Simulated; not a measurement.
# What other settings do to the phonons of BeNi (Pm-3m)

Aim: a phonon run on BeNi (Pm-3m) at the usual settings, then tests of other inputs against it.

Program: an electronic-structure code. Level of theory: DFT PBEsol, scalar-relativistic, plane waves, PAW. Results are calculated unless marked as measured.

## 1. The starting structure

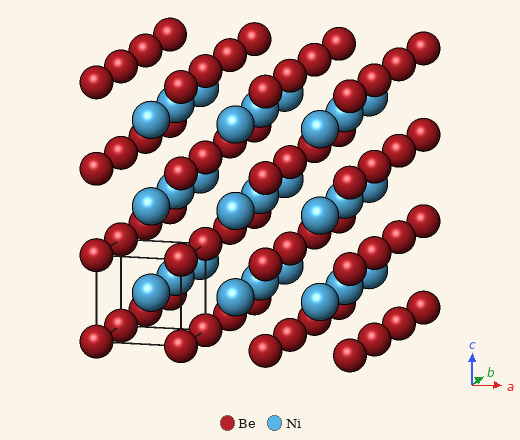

Start, viewed slightly off an axis; beryllium red, nickel blue. 3×3×3 cells are drawn. Some periodic images of atoms are drawn too.

## 2. Modes at Γ

The cell comes from relaxations at this level that are not shown. The zone centre comes first: it holds the modes that light can see, as far as symmetry allows. No field response is asked, since the mesh shows no gap.

input.yaml

```yaml
crystal:
  lattice:
    - [2.5831122743, 0.0, 0.0]
    - [0.0, 2.5831122743, 0.0]
    - [0.0, 0.0, 2.5831122743]
  atoms:
    - { symbol: Be, position: [0.0, 0.0, 0.0] }
    - { symbol: Ni, position: [0.5, 0.5, 0.5] }
kpoints:
  mp_grid: { grid: [16, 16, 16] }
hamiltonian:
  xc: pbesol
scf:
  occupations: { method: methfessel_paxton, width: 0.15 }
output:
  eigenvalues: true
phonons:
  method: dfpt
```

Run with:

```bash
$ dft run input.yaml --threads 4 --pin off --max-ram 7168MiB --backend cpu --events-out ev --progress --plain --runs-dir out
```

Numbers of over 12 decimals in the logs are rounded to 6 here.

What it wrote:

```text
Engine: dft, aarch64-unknown-linux-gnu
Pseudopotentials: kind: paw
Pseudopotential: Be, paw, valence charge 2, recommended cutoff 420 eV (normal), Be.paw
Pseudopotential: Ni, paw, valence charge 18, recommended cutoff 420 eV (normal), Ni.paw
Functional definition: PBEsol
  exchange = pbesol_x
  correlation = pbesol_c
Crystal: 2 atoms, lattice volume = 17.236 Å³
Basis set: ecut = 420 eV, 341 PW (Γ), exchange–correlation on 36×36×36 points (8 copies of the dense FFT grid, shifted against one another)
Bands: 14, of which v1, the nominal top of the filled ones, is band 10 counted from 1 (9 counted from 0)
Symmetry: 48 space group operations
k-points: 405 of 4096 (irreducible under 8 space group operations, time reversal used)
Non-local potential: Be, projectors of the file, l = 0: 2, l = 1: 2, l = 2: 1
Non-local potential: Ni, projectors of the file, l = 0: 3, l = 1: 2, l = 2: 3, l = 3: 1
PAW form: soft (Blöchl's): semilocal exchange-correlation on the pseudo side does not see the compensation charge
PAW frozen core: Be, regenerated for the run's functional, and the local potential with it (the file was generated under x = pbe(κ = 0.804, μ = 0.219515), c = pbe(β = 0.066725))
PAW frozen core: Ni, regenerated for the run's functional, and the local potential with it (the file was generated under x = pbe(κ = 0.804, μ = 0.219515), c = pbe(β = 0.066725))
PAW one-centre angular grid: Be, 110 points (default); XC on 64 Gauss nodes
PAW one-centre angular grid: Ni, 590 points (default); XC on 64 Gauss nodes
Initial density: superposition of atomic densities (neutral atoms: chi_scale 0, normalization atom), corrected by the library's trained network
Initial wavefunctions: pseudopotential atomic-orbital guess
Functional: x = pbesol(κ = 0.804, μ = 0.123457), c = pbesol(β = 0.046)
SCF iter   1: F=—  HF=-5896.307648 eV  |F-HF|=—  |Δ(HF+E_count)|=         —  Δρ=1.81e-2  dr2=2.97e-2  ethr=1.77e-3  ⟨swp⟩=5.0  Hψ=28722  notcnv=0
preconditioner: auto → none  [metal: Δε(μ)=0.005 eV  Ē_g=10.693 eV  σ=0.150 eV  W_gap=0.03  n_scr=6 (ndim 8)  ℏωp=31.0 eV  f_vac=0.000  D(μ)=0.95/eV (n_scr^D=6)  sad-step TF]
SCF iter   2: F=—  HF=-5896.303352 eV  |F-HF|=—  |Δ(HF+E_count)|=   4.30e-3  S|Δr|=    0.00e0  Δρ=6.56e-3  dr2=3.95e-3  ethr=1.48e-4  ⟨swp⟩=1.4  Hψ=9088  notcnv=0  defer=1
SCF iter   3: F=—  HF=-5896.302814 eV  |F-HF|=—  |Δ(HF+E_count)|=   5.37e-4  S|Δr|=    0.00e0  Δρ=6.42e-4  dr2=2.91e-5  ethr=1.98e-5  ⟨swp⟩=2.0  Hψ=7370  notcnv=0  defer=2
SCF iter   4: F=—  HF=-5896.302799 eV  |F-HF|=—  |Δ(HF+E_count)|=   1.54e-5  S|Δr|=    0.00e0  Δρ=5.59e-5  dr2=1.92e-7  ethr=1.46e-7  ⟨swp⟩=2.4  Hψ=9374  notcnv=0  defer=2
SCF iter   5: F=—  HF=-5896.302796 eV  |F-HF|=—  |Δ(HF+E_count)|=   2.88e-6  S|Δr|=    0.00e0  Δρ=1.15e-5  dr2=1.17e-8  ethr=9.62e-10  ⟨swp⟩=2.4  Hψ=8596  notcnv=0  defer=2
SCF iter   6: F=—  HF=-5896.302796 eV  |F-HF|=—  |Δ(HF+E_count)|=  5.37e-11  S|Δr|=    0.00e0  Δρ=1.01e-6  dr2=8.63e-11  ethr=5.87e-11  ⟨swp⟩=1.4  Hψ=6373  notcnv=0  defer=2
SCF iter   7: F=-5896.302796 eV  HF=-5896.302796 eV  |F-HF|=1.82e-12  |Δ(HF+E_count)|=  6.37e-12  S|Δr|=    0.00e0  Δρ=3.75e-8  dr2=1.54e-13  ethr=1.00e-12  ⟨swp⟩=5.7  Hψ=24330  notcnv=0
SCF 1 converged in 7 iterations: F = -5896.302796 eV  dr2 = 1.54e-13
  greatest PAW one-centre occupation: 1.001 electrons in one spin orbital (limit 2), on the Ni atom at site 1 (counted from 0), in its partial waves of l = 1
DFPT response loops at Γ: preconditioner auto → Kerker (q_TF=auto, 2.797 Å⁻¹) (partly filled bands, converged f_vac=0.000); β = 1.00, the filter's whole step (`scf.mixing.beta` (0.50) is not read by the response loops under this deck's `scf.mixing.preconditioner`; to damp them name `kerker` or `kerker_dos`, under which they read `scf.mixing.beta`, and type it under 1.00, their step now; both keys bind the ground state too); Broyden in place of MSR1
SCF converged after 7 iterations
Stability not checked: this state was not tested for a lower state beside it, because cold or Methfessel-Paxton smearing, or corrected tetrahedra, fill the levels in a way that the test cannot read (fill_not_monotonic; see scf.lower_state_search)
Free energy (F): -5896.302796 eV
Harris-Foulkes:  -5896.302796 eV  (|F-HF|=1.82e-12)
Internal energy: -5896.302547 eV  (E = F + TS)
E sigma→0 (E₀):  -5896.302734 eV
Entropy (-TS):   -0.000249 eV (-0.125 meV/atom)
Fermi energy:    15.281551 eV
Step filling:    the computed levels leave a gap of 0.0000 eV = 0.0 smearing widths at the electron count; against every level under it full and every level over it empty, smearing changes F+E_penalty+E_count by -0.729 meV and its σ→0 estimate by -0.666 meV
--- Per-component energies (eV) ---
  E_band       = -323.131700
  E_kinetic    = 306.764928
  E_local      = -4048.082393  (includes V_loc(G=0)·N_el)
  E_nonlocal   = 639.595717
  E_hartree    = 1717.566181
  E_xc         = -105.694032
  E_vxc        = -132.241065  (∫ρ·V_xc dr)
  E_paw        = -1651.801295  (= ΣΔE_a)
  E_vpaw       = -524.301762  (= ΣTr[D̂ρ^β])
  E_aug_tail   = 0.000541  (compensation charges beyond the density's cutoff)
  E_ewald      = -2754.859015
  E_core_change = 0.206820  (= ΣΔE_core)
  E_smearing   = -0.000249  (= −TS)
  E_closure    = -0.000000  (closes the sum)
  Σ components = -5896.302796   (vs F -5896.302796, Δ=0.00e0)
--- Band table (eV; the first three rows and the last of 405) ---
  k-point 0: bands = [... 6 lower, 11.5691, 13.9402, 13.9402, 13.9402, 22.2449, 22.2449, 22.2449, 29.5874]
  k-point 1: bands = [... 6 lower, 11.5851, 13.8912, 13.8912, 13.9435, 21.7406, 22.3728, 22.3728, 29.6050]
  k-point 2: bands = [... 6 lower, 11.6309, 13.7567, 13.7567, 13.9529, 20.5692, 22.7445, 22.7445, 29.6574]
  k-point 404: bands = [... 6 lower, 10.5208, 14.5711, 14.5711, 20.9467, 20.9467, 20.9467, 21.4455, 21.4455]
--- Phonons (Γ-DFPT): 2 representative perturbations + reference, on 405 of 4096 k-points (Σ response iterations 7) ---
  k mesh reduced under 8 symmetry operations, with k and −k counted as one. Each operation leaves every solved perturbation unchanged. A smaller set is not used because it would not reduce the number of displacements times k-points to solve
  ASR residual: 2.428e-5 → 0.000e0 eV/Å²; symmetrization residual: 7.925e-7 eV/Å²
  ASR residual per site (eV/Å²): 2.09e-5 2.43e-5
  Γ frequencies (cm⁻¹): 0.00 0.00 0.00 499.04 499.04 499.04
  non-analytic LO–TO correction: not included (Born effective charges unavailable; polar crystals: no LO–TO splitting at Γ)
```

It took 6.8 s on 4 threads of Arm Neoverse V2, shared host; peak memory 0.58 GiB.

In the SCF lines HF is the Harris–Foulkes energy and dr2 the Hartree energy of the density residual, in eV; the loop may stop once dr2 is under the threshold and the program's other checks hold. Hψ counts applications of the Hamiltonian.

This run has no spin polarisation, although Ni can carry a moment.

This step gave:

* volume per atom: 8.618 Å³
* gap on the k-mesh: 0 eV
* sum-rule residual before enforcement: 2.43e-5 eV/Å²
* point group: m-3m
* highest optical mode at the zone centre (no LO-TO term): 499.0 cm⁻¹
* lowest optical zone-centre mode: 499.0 cm⁻¹

Patterns of degenerate modes are one choice out of their space. The modes at Γ (shares of kinetic energy by element, %):

| mode | frequency (cm⁻¹) | symmetry | Be % | Ni % |
| --- | --- | --- | --- | --- |
| 1 | 0.0 | acoustic | 13 | 87 |
| 2 | 0.0 | acoustic | 13 | 87 |
| 3 | 0.0 | acoustic | 13 | 87 |
| 4 | 499.0 | T1u | 87 | 13 |
| 5 | 499.0 | T1u | 87 | 13 |
| 6 | 499.0 | T1u | 87 | 13 |

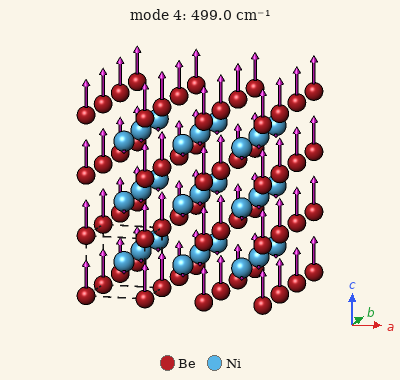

Displacement patterns of mode 4 at Γ; arrows are exaggerated. 3×3×3 cells are drawn. Some periodic images of atoms are drawn too.

Before it was imposed, the acoustic sum rule was missed by 2.4e-5 eV/Å². Small misses are needed for a sound result but don't prove that mesh and cutoff are converged. The lowest optical mode is real, 499 cm⁻¹.

## 3. Response at finite wavevector

Stability and thermal properties need the whole zone. Linear response on a 4×4×4 q mesh gives force constants as far as a supercell of that size would.

input.yaml, as its differences from that of step 2:

```diff
@@ -18 +18,8 @@
   method: dfpt
+  qmesh: [4, 4, 4]
+  temperatures: { t_max: 1000, t_step: 50 }
+  qpath:
+    path:
+      - [[0.0, 0.0, 0.0], [0.0, 0.5, 0.0], [0.5, 0.5, 0.0], [0.0, 0.0, 0.0], [0.5, 0.5, 0.5], [0.0, 0.5, 0.0]]
+      - [[0.5, 0.5, 0.5], [0.5, 0.5, 0.0]]
+    npoints: 10
```

What it wrote:

```text
[...]
Crystal: 2 atoms, lattice volume = 17.236 Å³
Basis set: ecut = 420 eV, 341 PW (Γ), exchange–correlation on 36×36×36 points (8 copies of the dense FFT grid, shifted against one another)
Bands: 14, of which v1, the nominal top of the filled ones, is band 10 counted from 1 (9 counted from 0)
Symmetry: 48 space group operations
k-points: 165 of 4096
[...]
SCF iter   1: F=—  HF=-5896.307658 eV  |F-HF|=—  |Δ(HF+E_count)|=         —  Δρ=1.81e-2  dr2=2.96e-2  ethr=1.77e-3  ⟨swp⟩=5.0  Hψ=11716  notcnv=0
[...]
SCF iter   7: F=-5896.302796 eV  HF=-5896.302796 eV  |F-HF|=0.00e0  |Δ(HF+E_count)|=  1.18e-11  S|Δr|=    0.00e0  Δρ=3.86e-8  dr2=1.70e-13  ethr=1.00e-12  ⟨swp⟩=5.8  Hψ=9950  notcnv=0
SCF 1 converged in 7 iterations: F = -5896.302796 eV  dr2 = 1.70e-13
[...]
iter 1 solved again at ethr=4.51e-8 eV; its pass at ethr=3.10e-3 eV (dr2=9.03e-6 eV) is discarded
SCF iter   1: F=—  HF=-5896.302793 eV  |F-HF|=—  |Δ(HF+E_count)|=         —  Δρ=4.50e-7  dr2=1.73e-11  ethr=4.51e-8  ⟨swp⟩=3.0  Hψ=18412  notcnv=0
eigensolver tolerance schedule: the retry pair's looser diagonalisation over-reported the residual by 522975.69 of it (diagonalisation noise at an unbounded share of the residual, at the tolerance the schedule requests for it); recorded, not acted on — ethr = c·dr2/N_el stays at c = 1.0e-1
[...]
SCF iter   2: F=—  HF=-5896.302796 eV  |F-HF|=—  |Δ(HF+E_count)|=   3.08e-6  S|Δr|=    0.00e0  Δρ=3.92e-7  dr2=1.26e-11  ethr=1.00e-12  ⟨swp⟩=2.8  Hψ=4660  notcnv=0
SCF iter   3: F=-5896.302796 eV  HF=-5896.302796 eV  |F-HF|=5.46e-12  |Δ(HF+E_count)|=  3.64e-12  S|Δr|=    0.00e0  Δρ=1.97e-7  dr2=3.04e-12  ethr=1.00e-12  ⟨swp⟩=3.4  Hψ=6793  notcnv=0
SCF 2 converged in 3 iterations: F = -5896.302796 eV  dr2 = 3.04e-12
phonons: the bands overlap, so this run is a metal and interpolates without the dipole-dipole term. If the crystal is really an insulator or semiconductor, its LO-TO splitting is missing
NSCF: frozen V_eff on 165 k-points
[...]
DFPT response loops at q = (0, 0, 0) (fractional): preconditioner auto → Kerker (q_TF=auto, 2.797 Å⁻¹) (partly filled bands, converged f_vac=0.000); β = 1.00, the filter's whole step (`scf.mixing.beta` (0.50) is not read by the response loops under this deck's `scf.mixing.preconditioner`; to damp them name `kerker` or `kerker_dos`, under which they read `scf.mixing.beta`, and type it under 1.00, their step now; both keys bind the ground state too); Broyden in place of MSR1
[...]
SCF converged after 7 iterations
[...]
Free energy (F): -5896.302796 eV
[...]
Internal energy: -5896.302547 eV  (E = F + TS)
E sigma→0 (E₀):  -5896.302734 eV
Entropy (-TS):   -0.000249 eV (-0.125 meV/atom)
Fermi energy:    15.281551 eV
[...]
--- Band table (eV; the first three rows and the last of 165) ---
  k-point 0: bands = [... 6 lower, 11.5691, 13.9402, 13.9402, 13.9402, 22.2449, 22.2449, 22.2449, 29.5874]
  k-point 1: bands = [... 6 lower, 11.5851, 13.8912, 13.8912, 13.9435, 21.7406, 22.3728, 22.3728, 29.6050]
  k-point 2: bands = [... 6 lower, 11.6309, 13.7567, 13.7567, 13.9529, 20.5692, 22.7445, 22.7445, 29.6574]
  k-point 164: bands = [... 6 lower, 10.5208, 14.5711, 14.5711, 20.9467, 20.9467, 20.9467, 21.4455, 21.4455]
--- Phonons (Γ-DFPT): 2 representative perturbations + reference (Σ response iterations 7) ---
  ASR residual: 2.787e-5 → 0.000e0 eV/Å²; symmetrization residual: 8.905e-7 eV/Å²
  ASR residual per site (eV/Å²): 2.05e-5 2.79e-5
  Γ frequencies (cm⁻¹): 0.00 0.00 0.00 499.04 499.04 499.04
--- Phonons (arbitrary-q DFPT): 10 irreducible q on the 4×4×4 mesh ---
  q = [0.0000, 0.0000, 0.0000] (star 1, of the zone-centre solve; hermiticity 2.49e-7, symmetrization 2.67e-12): -0.00 0.00 0.00 499.04 499.04 499.04
  q = [0.0000, 0.0000, 0.2500] (star 6, 4 solved perturbations in 4032 linear systems a pass and spin channel, the states on 1296 of 4096 k-point pairs; hermiticity 3.85e-8, symmetrization 5.58e-13): 139.08 139.08 196.16 502.03 502.03 502.27
[...]
q = [0.0000, 0.2500, -0.5000] (star 12, 6 solved perturbations on 1296 of 4096 k-point pairs; hermiticity 8.53e-8, symmetrization 1.62e-14): 188.30 203.15 229.67 495.11 503.05 503.29
[...]
sum rule: each row above includes the acoustic sum rule's correction from the zone centre's row sums; it moved no ω² by more than (0.79 cm⁻¹)²
  mesh force constants: q→R imaginary residual 2.35e-18; ASR residual 2.787e-5 → 0.000e0 eV/Å²; symmetrization residual 3.331e-15 eV/Å²
  interpolated dispersion: 62 rows × 6 modes
  density of states and harmonic sums: on the 24×24×24 q-mesh, interpolated from the force constants of a 4×4×4 supercell (no non-analytic term)
  largest difference from the sums on the solved wave vectors: F 1.04e-2 eV, S 1.44e-5 and C_V 4.02e-6 eV/K
  zero-point energy: 0.130541 eV/cell   skipped modes (ω ≤ 0): 3   left out of the sums: 3.62e-5 of the cell's modes: C_V's classical limit lies that fraction below 3 k_B per atom; for a crystal, a wire or a layer, F and S can be off by more, and a phonons.interpolated_qmesh denser along its periods is the remedy for the sampling
```

Run time: 3.3 min. Hardware: 4 threads; peak memory 1.7 GiB.

Numbers from this step:

```yaml
sum_rule_residual_before_enforcement: 2.79e-5 eV/Å²
lowest_frequency_on_the_path: 0 cm⁻¹
highest_frequency_on_the_path_or_at_a_solved_wavevector: 526.6 cm⁻¹
mean_frequency: 351 cm⁻¹
debye_temperature_second_moment: 711 K
logarithmic_mean_frequency: 313.5 cm⁻¹
lowest_mode_on_the_q_mesh_acoustic_modes_at_gamma_apart: 139.1 cm⁻¹
zero_point_energy_per_atom: 65.27 meV
heat_capacity_at_300_k: 19.39 J/(mol atoms K)
vibrational_entropy_at_300_k: 17.89 J/(mol atoms K)
edges_of_the_widest_gap_between_branches_on_path_and_mesh: 273.7, 480.8 cm⁻¹
```

Frequencies (cm⁻¹) solved at each irreducible wavevector; negative means imaginary. Frequencies by wavevector, by row:

| q in reciprocal lattice units | star | mode 1 | mode 2 | mode 3 | mode 4 | mode 5 | mode 6 |
| --- | --- | --- | --- | --- | --- | --- | --- |
| 0 0 0 | 1 | 0 | 0 | 0 | 499 | 499 | 499 |
| 0 0 0.25 | 6 | 139.1 | 139.1 | 196.2 | 502 | 502 | 502.3 |
| 0 0 -0.5 | 3 | 197 | 197 | 273.7 | 506.4 | 506.4 | 526.6 |
| 0 0.25 0.25 | 12 | 139.8 | 172.7 | 233.9 | 494.9 | 499.7 | 513.3 |
| 0 0.25 -0.5 | 12 | 188.3 | 203.2 | 229.7 | 495.1 | 503.1 | 503.3 |
| 0 -0.5 -0.5 | 3 | 179.3 | 179.3 | 211 | 480.8 | 499.6 | 499.6 |
| 0.25 0.25 0.25 | 8 | 192.8 | 192.8 | 233.1 | 499.1 | 499.1 | 504 |
| 0.25 0.25 -0.5 | 12 | 203.2 | 224.9 | 230.4 | 494.8 | 503.8 | 504.5 |
| 0.25 -0.5 -0.5 | 6 | 229.2 | 231.3 | 231.3 | 498.4 | 503.4 | 503.4 |
| -0.5 -0.5 -0.5 | 1 | 251.6 | 251.6 | 251.6 | 507.1 | 507.1 | 507.1 |

Symmetry leaves 10 wavevectors to solve. The lowest mode among them, the acoustic zeros apart, lies at q = (0, 0, 0.25) and is real, 139 cm⁻¹.

## 4. Test: a supercell key

The change under test: a supercell key. Against the base run the input also has no q mesh and a cap on SCF iterations.

input.yaml, the sections that differ from step 3:

```yaml
scf:
  occupations: { method: methfessel_paxton, width: 0.15 }
  max_iter: 50
phonons:
  method: dfpt
  supercell: [2, 2, 2]
# crystal, kpoints, hamiltonian, output: as in step 3
```

What it wrote:

```text
Error: invalid value for `phonons.supercell`: set with method: dfpt — a finite-displacement knob: the key is read under method: fd alone, which displaces atoms in that supercell; dfpt displaces nothing. How far the force constants reach is set under fd by supercell's repeats or qmesh's divisions, and under dfpt by the divisions of qmesh, the mesh of wave vectors that it solves, the costly one; without qmesh dfpt forms no density of states and no thermodynamic sums. Remove supercell
```

The job ended after 0.01 s (4 threads; peak memory 0.25 GiB).

The program refused the input before any cycle.

The program's message: “Error: invalid value for `phonons.supercell`: set with method: dfpt — a finite-displacement knob: the key is read under method: fd alone, which displaces atoms in that supercell; dfpt displaces nothin …”

The fault put into the input: a supercell asked of linear response.

[end of part 1 of 2]

[Logs are printed without paths, hosts, clocks, repeated set-up lines and the standing remarks that a program may print on its own settings, such as how far it seeks lower states.]

[Hosts, paths, dates, database ids (printed as entryN), source tags and the programs' standing remarks are cut or masked in the printed files.]
